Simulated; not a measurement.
# C_Si in SiC (F-43m), charge +2

One charge state (+2) of a antisite in SiC (F-43m), run in a cell of 54 host atoms with 1 Si taken out and 1 C put in.

Calculated with an electronic-structure code; plane-wave PAW DFT, r2SCAN; relaxation and single points of a defect supercell at fixed charge in a uniform background.

**1. The starting structure**

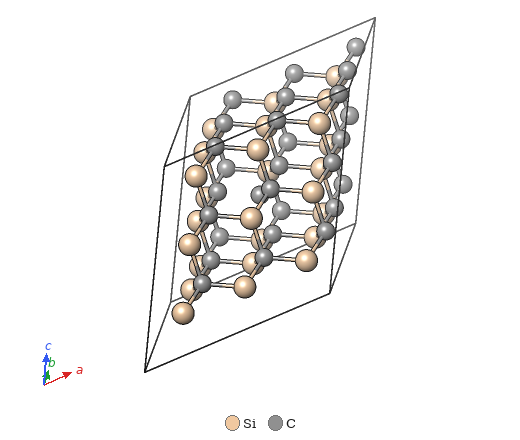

Start, viewed slightly off an axis; silicon light orange, carbon grey.

The cell holds 54 atoms: 26 Si and 28 C. Cell: a = 9.242 Å, b = 9.242 Å, c = 9.242 Å, α = 60.0°, β = 60.0°, γ = 60.0°. It derives from SiC (space group F-43m). Nearest the centre at fractional (0.333, 0.667, 0.667): C35 at 0.00 Å, C18 at 1.89 Å, C30 at 1.89 Å, C36 at 1.89 Å, C34 at 1.89 Å, Si53 at 3.08 Å, Si51 at 3.08 Å, Si47 at 3.08 Å. The cell carries charge +2.

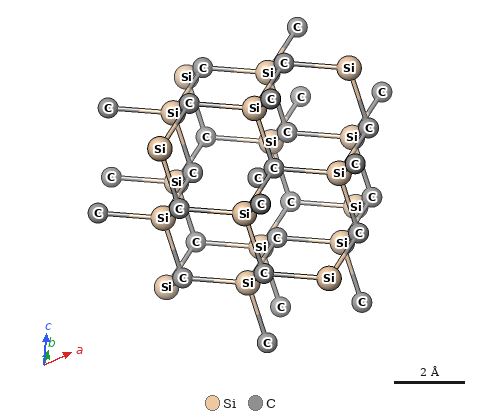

The atoms within 5 Å of the centre.

Screening for the image-charge correction: ε∞ = 7.01, ε0 = 10.34, computed on the host (DFPT, PBEsol, on the LDA cell), and a cell off the functional's own equilibrium shifts the ionic part.

The cell's shortest repeat is 9.2 Å.

The run is spin-polarised, with the moment locked to 2 μB.

**2. Relaxation, r2SCAN**

Each atom starts 0.05 Å or so off its site in a random direction: a symmetric start keeps its symmetry, and would miss off-centre moves and Jahn–Teller distortions. Forces are taken on a 2×2×2 shifted mesh. The cell holds 2 electrons fewer than the neutral one, with a uniform background that keeps it neutral on the whole. The moment is locked at 2 μB to get this spin state; other moments, where tried, are runs of their own.

Input file qp2_M2.relax/input.yaml:

```yaml
crystal:
  lattice:
    - [0.0, 6.53484224, 6.53484224]
    - [6.53484224, 0.0, 6.53484224]
    - [6.53484224, 6.53484224, 0.0]
  atoms:
    - { symbol: Si, position: [0.0, 0.0, 0.0] }
    - { symbol: C, position: [0.08333333, 0.08333333, 0.08333333] }
    - { symbol: Si, position: [0.0, 0.0, 0.33333333] }
    - { symbol: C, position: [0.08333333, 0.08333333, 0.41666667] }
    - { symbol: Si, position: [0.0, 0.0, 0.66666667] }
    - { symbol: C, position: [0.08333333, 0.08333333, 0.75] }
    - { symbol: Si, position: [0.0, 0.33333333, 0.0] }
    - { symbol: C, position: [0.08333333, 0.41666667, 0.08333333] }
    - { symbol: Si, position: [0.0, 0.33333333, 0.33333333] }
    - { symbol: C, position: [0.08333333, 0.41666667, 0.41666667] }
    - { symbol: Si, position: [0.0, 0.33333333, 0.66666667] }
    - { symbol: C, position: [0.08333333, 0.41666667, 0.75] }
    - { symbol: Si, position: [0.0, 0.66666667, 0.0] }
    - { symbol: C, position: [0.08333333, 0.75, 0.08333333] }
    - { symbol: Si, position: [0.0, 0.66666667, 0.33333333] }
    - { symbol: C, position: [0.08333333, 0.75, 0.41666667] }
    - { symbol: Si, position: [0.0, 0.66666667, 0.66666667] }
    - { symbol: C, position: [0.08333333, 0.75, 0.75] }
    - { symbol: Si, position: [0.33333333, 0.0, 0.0] }
    - { symbol: C, position: [0.41666667, 0.08333333, 0.08333333] }
    - { symbol: Si, position: [0.33333333, 0.0, 0.33333333] }
    - { symbol: C, position: [0.41666667, 0.08333333, 0.41666667] }
    - { symbol: Si, position: [0.33333333, 0.0, 0.66666667] }
    - { symbol: C, position: [0.41666667, 0.08333333, 0.75] }
    - { symbol: Si, position: [0.33333333, 0.33333333, 0.0] }
    - { symbol: C, position: [0.41666667, 0.41666667, 0.08333333] }
    - { symbol: Si, position: [0.33333333, 0.33333333, 0.33333333] }
    - { symbol: C, position: [0.41666667, 0.41666667, 0.41666667] }
    - { symbol: Si, position: [0.33333333, 0.33333333, 0.66666667] }
    - { symbol: C, position: [0.41666667, 0.41666667, 0.75] }
    - { symbol: Si, position: [0.33333333, 0.66666667, 0.0] }
    - { symbol: C, position: [0.41666667, 0.75, 0.08333333] }
    - { symbol: Si, position: [0.33333333, 0.66666667, 0.33333333] }
    - { symbol: C, position: [0.41666667, 0.75, 0.41666667] }
    - { symbol: C, position: [0.33333333, 0.66666667, 0.66666667] }
    - { symbol: C, position: [0.41666667, 0.75, 0.75] }
    - { symbol: Si, position: [0.66666667, 0.0, 0.0] }
    - { symbol: C, position: [0.75, 0.08333333, 0.08333333] }
    - { symbol: Si, position: [0.66666667, 0.0, 0.33333333] }
    - { symbol: C, position: [0.75, 0.08333333, 0.41666667] }
    - { symbol: Si, position: [0.66666667, 0.0, 0.66666667] }
    - { symbol: C, position: [0.75, 0.08333333, 0.75] }
    - { symbol: Si, position: [0.66666667, 0.33333333, 0.0] }
    - { symbol: C, position: [0.75, 0.41666667, 0.08333333] }
    - { symbol: Si, position: [0.66666667, 0.33333333, 0.33333333] }
    - { symbol: C, position: [0.75, 0.41666667, 0.41666667] }
    - { symbol: Si, position: [0.66666667, 0.33333333, 0.66666667] }
    - { symbol: C, position: [0.75, 0.41666667, 0.75] }
    - { symbol: Si, position: [0.66666667, 0.66666667, 0.0] }
    - { symbol: C, position: [0.75, 0.75, 0.08333333] }
    - { symbol: Si, position: [0.66666667, 0.66666667, 0.33333333] }
    - { symbol: C, position: [0.75, 0.75, 0.41666667] }
    - { symbol: Si, position: [0.66666667, 0.66666667, 0.66666667] }
    - { symbol: C, position: [0.75, 0.75, 0.75] }
  host:
    repeats: [3, 3, 3]
    atoms:
      - { symbol: Si, position: [0.0, 0.0, 0.0] }
      - { symbol: C, position: [0.25, 0.25, 0.25] }
total_charge: 2
basis:
  ecutwfc: 500
  xc_grid: 2
hamiltonian:
  xc: r2scan
kpoints:
  mp_grid: { grid: [2, 2, 2], shift: [0.5, 0.5, 0.5] }
magnetization:
  spin_polarized: true
  initial_magnetization: 2
  spin_locking: { lock_magnetization: hard }
scf:
  occupations: { method: fixed }
  max_iter: 60
output:
  forces: true
  charged_corrections:
    epsilon: 7.01
    static_epsilon: 10.34
    defect_position: [0.333333, 0.666667, 0.666667]
relax:
  f_tol: 0.02
  max_steps: 80
  random_displacement: { amplitude: 0.05, seed: 1930 }
checkpoint:
  write: "../qp2_M2.relax.run"
  compress: false
  write_wavefunctions: true
  write_every: 100000
```

Run with:

```bash
$ dft run input.yaml --threads 4 --pin off --max-ram 7536MiB --backend cpu --events-out ev --progress --plain --runs-dir out
```

Numbers of over 12 decimals in the logs are rounded to 6 here.

Log:

```text
[... repeated set-up lines and file paths are left out, and long positions are rounded to six places ...]
Warning: This run holds its total moment fixed (magnetization.spin_locking.lock_magnetization: hard) and mixes its density by anderson or broyden (scf.mixing.algorithm, typed or taken by auto). [...]
Engine: dft, aarch64-unknown-linux-gnu
Pseudopotentials: kind: paw
Pseudopotential: Si, paw, valence charge 4, recommended cutoff 500 eV (meta_gga), Si.paw
Pseudopotential: C, paw, valence charge 4, recommended cutoff 500 eV (meta_gga), C.paw
Functional definition: r2SCAN
  parameter k0 = 0.174
  parameter k1 = 0.065
  parameter a1 = 4.9479
  exchange = r2scan_x(k0 = k0, k1 = k1, a1 = a1)
  correlation = r2scan_c
Crystal: 54 atoms, lattice volume = 558.130 Å³
Basis set: ecut = 500 eV, 14163 PW (Γ), exchange–correlation on 144×144×144 points (8 copies of the dense FFT grid, shifted against one another)
Bands: 162, of which v1, the nominal top of the filled ones, is band 107 counted from 1 (106 counted from 0)
Symmetry: 1 space group operations
k-points: 4 of 8 (time reversal used)
Non-local potential: Si, projectors of the file, l = 0: 2, l = 1: 2, l = 2: 2
Non-local potential: C, projectors of the file, l = 0: 2, l = 1: 2, l = 2: 1
PAW form: soft (Blöchl's): semilocal exchange-correlation on the pseudo side does not see the compensation charge
PAW frozen core: Si, regenerated for the run's functional (the file was generated under x = pbe(κ = 0.804, μ = 0.219515), c = pbe(β = 0.066725))
PAW frozen core: C, regenerated for the run's functional (the file was generated under x = pbe(κ = 0.804, μ = 0.219515), c = pbe(β = 0.066725))
PAW one-centre angular grid: Si, 302 points (default); XC on 160 Gauss nodes
PAW one-centre angular grid: C, 302 points (default); XC on 239 of its mesh's 2573 points in the sphere
Initial density: superposition of atomic densities (chi_scale 0.1, normalization cell)
Starting moments: Σ|m| = 2 μB on 54 of 54 sites
Initial wavefunctions: pseudopotential atomic-orbital guess
Functional: x = r2scan, c = r2scan; τ floored in thin density (d = 2e-4 eV/Å³)
SCF iter   1: F=—  HF=-23725.308666 eV  |F-HF|=—  |Δ(HF+E_count)|=         —  Δρ=7.39e-2 (↑7.39e-2 ↓7.12e-2)  dr2=1.45e2  dr2_τ=3.75e0  dr2_m=4.41e-2  M=2.000 μB ∫|m|=2.001 μB  β_m=1.20  ethr=3.10e-3  ⟨swp⟩=4.0  Hψ=4484  notcnv=0  defer=408
preconditioner: auto → Resta (q_TF=auto, 2.325 Å⁻¹)  ε∞=3.9  [insulator: Δε(μ)=0.071 eV  Ē_g=13.389 eV  n_scr=112 (ndim 8)  ℏωp=23.0 eV  f_vac=0.000  ε∞_Penn≈3.9]
spin=Collinear: Resta preconditioning applied to the charge; magnetization (m = ρ↑ − ρ↓) channel mixes plain (no charge-response kernel on spin).
SCF iter   2: F=—  HF=-23698.151552 eV  |F-HF|=—  |Δ(HF+E_count)|=    2.72e1  Δρ=4.24e-2 (↑4.24e-2 ↓4.15e-2)  dr2=4.67e1  dr2_τ=3.36e-1  dr2_m=1.53e-2  M=2.000 μB ∫|m|=2.187 μB  β_m=1.20  ethr=3.10e-3  ⟨swp⟩=3.0  Hψ=2248  notcnv=0  defer=423  κ⁻¹=1.0e0(r=1)
SCF iter   3: F=—  HF=-23689.571305 eV  |F-HF|=—  |Δ(HF+E_count)|=    8.58e0  Δρ=1.65e-2 (↑1.65e-2 ↓1.65e-2)  dr2=4.84e0  dr2_τ=1.83e-2  dr2_m=6.29e-3  M=2.000 μB ∫|m|=2.346 μB  β_m=1.20  ethr=3.10e-3  ⟨swp⟩=3.0  Hψ=2236  notcnv=0  defer=423  κ⁻¹=7.6e-2(r=2)
SCF iter   4: F=—  HF=-23689.854649 eV  |F-HF|=—  |Δ(HF+E_count)|=   2.83e-1  Δρ=1.04e-2 (↑1.04e-2 ↓1.03e-2)  dr2=1.43e0  dr2_τ=8.31e-3  dr2_m=3.29e-4  M=2.000 μB ∫|m|=2.272 μB  β_m=1.20  ethr=2.26e-3  ⟨swp⟩=3.0  Hψ=1736  notcnv=0  defer=424  κ⁻¹=7.0e-3(r=3)
SCF iter   5: F=—  HF=-23690.076379 eV  |F-HF|=—  |Δ(HF+E_count)|=   2.22e-1  Δρ=3.67e-3 (↑3.56e-3 ↓3.67e-3)  dr2=2.01e-1  dr2_τ=1.36e-3  dr2_m=3.62e-4  M=2.000 μB ∫|m|=2.200 μB  β_m=1.20  ethr=6.70e-4  ⟨swp⟩=2.5  Hψ=1230  notcnv=0  defer=423  κ⁻¹=7.4e-4(r=4)
SCF iter   6: F=—  HF=-23690.105018 eV  |F-HF|=—  |Δ(HF+E_count)|=   2.86e-2  Δρ=8.58e-4 (↑8.58e-4 ↓7.13e-4)  dr2=1.09e-2  dr2_τ=1.19e-4  dr2_m=5.48e-4  M=2.000 μB ∫|m|=2.219 μB  β_m=1.20  ethr=9.40e-5  ⟨swp⟩=2.8  Hψ=1665  notcnv=0  defer=424  κ⁻¹=1.5e-4(r=5)
SCF iter   7: F=—  HF=-23690.107443 eV  |F-HF|=—  |Δ(HF+E_count)|=   2.42e-3  Δρ=4.97e-4 (↑4.97e-4 ↓4.96e-4)  dr2=3.16e-3  dr2_τ=2.80e-5  dr2_m=2.22e-5  M=2.000 μB ∫|m|=2.226 μB  β_m=1.20  ethr=5.09e-6  ⟨swp⟩=2.0  Hψ=1624  notcnv=0  defer=424  κ⁻¹=1.8e-5(r=6)
SCF iter   8: F=—  HF=-23690.107555 eV  |F-HF|=—  |Δ(HF+E_count)|=   1.12e-4  Δρ=2.66e-4 (↑2.56e-4 ↓2.66e-4)  dr2=7.34e-4  dr2_τ=9.39e-6  dr2_m=9.02e-6  M=2.000 μB ∫|m|=2.223 μB  β_m=1.20  ethr=1.48e-6  ⟨swp⟩=2.5  Hψ=2160  notcnv=0  defer=424  κ⁻¹=3.8e-6(r=7)
SCF iter   9: F=—  HF=-23690.107862 eV  |F-HF|=—  |Δ(HF+E_count)|=   3.07e-4  Δρ=8.14e-5 (↑8.14e-5 ↓8.03e-5)  dr2=1.06e-4  dr2_τ=9.57e-7  dr2_m=1.45e-6  M=2.000 μB ∫|m|=2.224 μB  β_m=1.20  ethr=3.43e-7  ⟨swp⟩=3.0  Hψ=2013  notcnv=0  defer=424  κ⁻¹=8.4e-7(r=8)
SCF iter  10: F=—  HF=-23690.107909 eV  |F-HF|=—  |Δ(HF+E_count)|=   4.73e-5  Δρ=2.95e-5 (↑2.76e-5 ↓2.95e-5)  dr2=1.16e-5  dr2_τ=1.63e-7  dr2_m=5.67e-7  M=2.000 μB ∫|m|=2.224 μB  β_m=1.20  ethr=4.96e-8  ⟨swp⟩=2.1  Hψ=1707  notcnv=0  defer=424  κ⁻¹=5.8e-7(r=8)
SCF iter  11: F=—  HF=-23690.107911 eV  |F-HF|=—  |Δ(HF+E_count)|=   1.66e-6  Δρ=1.46e-5 (↑1.37e-5 ↓1.46e-5)  dr2=3.23e-6  dr2_τ=2.18e-8  dr2_m=5.27e-8  M=2.000 μB ∫|m|=2.224 μB  β_m=1.20  ethr=4.67e-9  ⟨swp⟩=3.0  Hψ=3040  notcnv=0  κ⁻¹=9.1e-7(r=8)
SCF iter  12: F=-23690.107908 eV  HF=-23690.107908 eV  |F-HF|=7.41e-7  |Δ(HF+E_count)|=   2.80e-6  Δρ=7.61e-6 (↑7.61e-6 ↓7.29e-6)  dr2=8.68e-7  dr2_τ=6.84e-9  dr2_m=1.18e-8  M=2.000 μB ∫|m|=2.224 μB  ethr=1.51e-9  ⟨swp⟩=3.0  Hψ=2886  notcnv=0
SCF 1 converged in 12 iterations: F = -23690.107908 eV  dr2 = 8.68e-7
  greatest PAW one-centre occupation: 0.667 electrons in one spin orbital (limit 2), on the C atom at site 27 (counted from 0), in its partial waves of l = 0
relax step   1: F+E_penalty+E_count = -23690.10790753 eV  Δ(F+E_penalty+E_count) = +0.000e0 eV  max|allowed force component| = 2.233e0 eV/Å  Δτ_max = 0.0000 Å  (12 SCF iters, dr2 threshold 1.00e-5 eV, accepted)
[... the SCF cycles and remarks between the steps are left out from here to the last step ...]
relax step   2: F+E_penalty+E_count = -23691.87267217 eV  Δ(F+E_penalty+E_count) = -1.765e0 eV  max|allowed force component| = 1.213e0 eV/Å  Δτ_max = 0.1553 Å  (8 SCF iters, dr2 threshold 1.00e-4 eV, accepted)
relax step   3: F+E_penalty+E_count = -23692.54194925 eV  Δ(F+E_penalty+E_count) = -6.693e-1 eV  max|allowed force component| = 8.191e-2 eV/Å  Δτ_max = 0.1038 Å  (7 SCF iters, dr2 threshold 9.19e-5 eV, accepted)
relax step   4: F+E_penalty+E_count = -23692.54475957 eV  Δ(F+E_penalty+E_count) = -2.810e-3 eV  max|allowed force component| = 2.214e-2 eV/Å  Δτ_max = 0.0083 Å  (8 SCF iters, dr2 threshold 4.19e-7 eV, accepted)
SCF iter   1: F=—  HF=-23692.545123 eV  |F-HF|=—  |Δ(HF+E_count)|=         —  Δρ=6.21e-5 (↑6.21e-5 ↓6.08e-5)  dr2=9.93e-5  dr2_τ=2.02e-5  dr2_m=5.57e-7  M=2.000 μB ∫|m|=2.233 μB  β_m=1.20  ethr=5.31e-7  ⟨swp⟩=4.0  Hψ=2567  notcnv=0  defer=423
SCF iter   2: F=—  HF=-23692.544870 eV  |F-HF|=—  |Δ(HF+E_count)|=   2.53e-4  Δρ=4.15e-5 (↑4.15e-5 ↓4.15e-5)  dr2=4.19e-5  dr2_τ=6.94e-8  dr2_m=1.96e-8  M=2.000 μB ∫|m|=2.233 μB  β_m=1.20  ethr=4.64e-8  ⟨swp⟩=1.4  Hψ=1363  notcnv=0  defer=383  κ⁻¹=1.0e0(r=1)
SCF iter   3: F=—  HF=-23692.544862 eV  |F-HF|=—  |Δ(HF+E_count)|=   8.21e-6  Δρ=2.08e-5 (↑2.07e-5 ↓2.08e-5)  dr2=8.80e-6  dr2_τ=1.82e-8  dr2_m=8.51e-9  M=2.000 μB ∫|m|=2.233 μB  β_m=1.20  ethr=1.96e-8  ⟨swp⟩=2.6  Hψ=1680  notcnv=0  defer=383  κ⁻¹=1.8e-1(r=2)
SCF iter   4: F=—  HF=-23692.544860 eV  |F-HF|=—  |Δ(HF+E_count)|=   1.21e-6  Δρ=7.30e-6 (↑6.85e-6 ↓7.30e-6)  dr2=9.46e-7  dr2_τ=3.58e-9  dr2_m=4.08e-9  M=2.000 μB ∫|m|=2.233 μB  β_m=1.20  ethr=4.11e-9  ⟨swp⟩=2.0  Hψ=1596  notcnv=0  defer=383  κ⁻¹=5.6e-3(r=3)
SCF iter   5: F=—  HF=-23692.544860 eV  |F-HF|=—  |Δ(HF+E_count)|=   5.77e-8  Δρ=2.99e-6 (↑2.73e-6 ↓2.99e-6)  dr2=1.12e-7  dr2_τ=1.47e-9  dr2_m=2.73e-9  M=2.000 μB ∫|m|=2.233 μB  β_m=1.20  ethr=4.42e-10  ⟨swp⟩=2.0  Hψ=1767  notcnv=0  defer=383  κ⁻¹=1.1e-3(r=4)
SCF iter   6: F=-23692.544860 eV  HF=-23692.544860 eV  |F-HF|=9.44e-9  |Δ(HF+E_count)|=   3.48e-8  Δρ=1.71e-6 (↑1.66e-6 ↓1.71e-6)  dr2=4.15e-8  dr2_τ=2.33e-10  dr2_m=1.56e-10  M=2.000 μB ∫|m|=2.233 μB  ethr=4.67e-11  ⟨swp⟩=3.0  Hψ=3040  notcnv=0
SCF 5 converged in 6 iterations: F = -23692.544860 eV  dr2 = 4.15e-8
relax step   5: F+E_penalty+E_count = -23692.54486049 eV  Δ(F+E_penalty+E_count) = -1.009e-4 eV  max|allowed force component| = 1.515e-2 eV/Å  Δτ_max = 0.0019 Å  (6 SCF iters, accepted)
NSCF: frozen V_eff on 4 k-points
the band table was solved once a step of the walk had ended and its energy, with any forces and stress, was formed, with the checks that follow a solve (7393 applications of the Hamiltonian). They found nothing against the state; [...]
iter 1 solved again at ethr=1.94e-11 eV; its pass at ethr=3.10e-3 eV (dr2=4.15e-8 eV) is discarded
SCF iter   1: F=—  HF=-23692.544860 eV  |F-HF|=—  |Δ(HF+E_count)|=         —  Δρ=1.71e-6 (↑1.66e-6 ↓1.71e-6)  dr2=4.15e-8  dr2_τ=2.33e-10  dr2_m=1.57e-10  M=2.000 μB ∫|m|=2.233 μB  β_m=1.20  ethr=1.94e-11  ⟨swp⟩=1.0  Hψ=3624  notcnv=0
SCF iter   2: F=-23692.544860 eV  HF=-23692.544860 eV  |F-HF|=7.35e-9  |Δ(HF+E_count)|=   5.96e-9  Δρ=1.27e-6 (↑1.25e-6 ↓1.27e-6)  dr2=2.25e-8  dr2_τ=1.03e-10  dr2_m=1.77e-11  M=2.000 μB ∫|m|=2.233 μB  ethr=1.94e-11  ⟨swp⟩=2.0  Hψ=2184  notcnv=0
SCF 6 converged in 2 iterations: F = -23692.544860 eV  dr2 = 2.25e-8
NSCF: frozen V_eff on 4 k-points
the band table was solved once a step of the walk had ended and its energy, with any forces and stress, was formed, with the checks that follow a solve (4674 applications of the Hamiltonian). They found nothing against the state; [...]
SCF converged after 2 iterations
Stability not checked: this state was not tested for a lower state beside it, because the mixer in use, unlike msr1, does not test its closes by its own steps (another_mixer; see scf.mixing.algorithm and scf.lower_state_search)
Magnetization: 2.0000 μB (108.0000 up, 106.0000 down)
Absolute magnetization: 2.2350 μB (∫|ρ↑−ρ↓|, with the PAW one-centre terms)
Spin contamination: 0.0026 ħ² per cell (⟨S²⟩ above its minimum at these occupations)
Per-site moments (μB) at R_I (Å): [(0.00207516, 0.777387), (0.040881, 0.777183), (0.00224229, 0.777183), [... 51 left out ...]
Free energy (F): -23692.544860 eV
Harris-Foulkes:  -23692.544860 eV  (|F-HF|=7.35e-9)
Internal energy: -23692.544860 eV  (E = F + TS)
E sigma→0 (E₀):  -23692.544860 eV
Fermi energy:    8.979792 (↑ 9.083939, ↓ 8.674567) eV
--- Per-component energies (eV) ---
  E_band       = 633.515079
  E_kinetic    = 3643.460326
  E_local      = -2878.557587  (includes V_loc(G=0)·N_el)
  E_nonlocal   = 1351.202887
  E_hartree    = 889.826350
  E_xc         = -2695.734963
  E_vxc        = -3167.586002  (∫ρ·V_xc dr)
  E_paw        = -16323.631514  (= ΣΔE_a)
  E_vpaw       = -244.442840  (= ΣTr[D̂ρ^β])
  E_aug_tail   = 0.000217  (compensation charges beyond the density's cutoff)
  E_vtau       = 149.784969  (kinetic-family band-sum trace: ∫τ·v_τ [+ j·A + Jᵃ·Aᵃ] dr)
  E_ewald      = -7676.429655
  E_core_change = -2.680922  (= ΣΔE_core)
  E_smearing   = -0.000000  (= −TS)
  E_closure    = 0.000000  (closes the sum)
  E_deformation_potential = 35.717742  (in the stress; not in F)
  Σ components = -23692.544860   (vs F -23692.544860, Δ=0.00e0)
--- Forces (eV/Å), atoms counted from 1 ---
  atom   1  Si     0.00076073    -0.00008102     0.00110342
  atom   2  C     -0.00028020    -0.00025493    -0.00031718
  [... 14 atoms left out ...]
  atom  17  Si    -0.00115828     0.00046944    -0.00086653
  atom  18  C      0.00505638     0.00264590     0.00005730
  [... 2 atoms left out ...]
  atom  21  Si    -0.00035917    -0.00033646     0.00193164
  [... 7 atoms left out ...]
  atom  29  Si     0.00074691    -0.00058502    -0.00135322
  atom  30  C      0.00575750     0.00208757    -0.00018168
  [... 2 atoms left out ...]
  atom  33  Si     0.00017361    -0.00113274    -0.00087232
  atom  34  C      0.00223660     0.00001679     0.00325223
  atom  35  C     -0.01525099    -0.00956645    -0.00405310
  atom  36  C      0.00455860     0.00554051     0.00519256
  [... 14 atoms left out ...]
  atom  51  Si    -0.00093721     0.00005505     0.00175617
  [... 3 atoms left out ...]
  max |Σ_I F_I| component: 5.46e-3 eV/Å
--- Charged-cell corrections in eV (Makov–Payne, q = +2.000 e, ε = 10.340) ---
  F (periodic)     = -23692.544860  (uncorrected; the corrections below are reported, never added to it)
  E_corr1          = +0.977063  (monopole, q²α_M/2εL)
  F Makov-Payne    = -23691.567798  (F + E_corr1; no measured alignment; for a localised charge, not one spread in a band: unchecked)
  no potential alignment in this run, which stands beside a crystal: run the host's input off dft write-host-input, and read the two finished runs by dft place-levels (neither reads a slab, a wire or a sheet, whose cell leaves a vacuum)
--- Band table (eV; the first three rows and the last of 8) ---
  k-point 0 ↑: bands = ["-6.9761", "-6.0280", "-5.4697", "-5.0218", [... 154 left out ...] "17.6835", "17.7379", "18.0869", "18.0870"]
  k-point 1 ↑: bands = ["-6.7091", "-6.2195", "-5.8393", "-5.5210", [... 154 left out ...] "17.7151", "17.8349", "17.8385", "17.8851"]
  [... further k-points left out ...]
--- Relaxed structure (5 steps of the walk, 5 accepted, 0 SCFs on fresh bases) ---
  F+E_penalty+E_count = -23692.54486049 eV   max|allowed force component| = 1.515e-2 eV/Å
  atoms:
    - { symbol: Si, position: [-0.001317, -0.000463, 0.000572] }
    - { symbol: C, position: [0.082318, 0.082639, 0.083666] }
    [... 14 atoms left out ...]
    - { symbol: Si, position: [0.003291, 0.664971, 0.665988] }
    - { symbol: C, position: [0.108309, 0.740671, 0.741692] }
    [... 2 atoms left out ...]
    - { symbol: Si, position: [0.331259, -0.003209, 0.338129] }
    [... 7 atoms left out ...]
    - { symbol: Si, position: [0.331281, 0.336985, 0.665986] }
    - { symbol: C, position: [0.406996, 0.441981, 0.741692] }
    [... 2 atoms left out ...]
    - { symbol: Si, position: [0.331276, 0.664956, 0.338029] }
    - { symbol: C, position: [0.406975, 0.740656, 0.443047] }
    - { symbol: C, position: [0.332128, 0.665872, 0.666953] }
    - { symbol: C, position: [0.407001, 0.740708, 0.741745] }
    [... 14 atoms left out ...]
    - { symbol: Si, position: [0.663102, 0.664947, 0.338135] }
    [... 3 atoms left out ...]
```

The job ended after 5.3 min (4 threads of Arm Neoverse V1, shared host; peak memory 3.3 GiB; 21 min of CPU time).

(Continued in part 2 of 2.)

[Logs are printed without paths, hosts, clocks, repeated set-up lines and the standing remarks that a program may print on its own settings, such as how far it seeks lower states.]

[Hosts, paths, dates, database ids (printed as entryN), source tags and the programs' standing remarks are cut or masked in the printed files.]

[A defect's name tells the site on which it was built; relaxed atoms can leave that site.]

[For some hosts the program warned that the k-mesh of the response run may be too coarse for force constants and the static dielectric constant; such warnings are not shown here.]
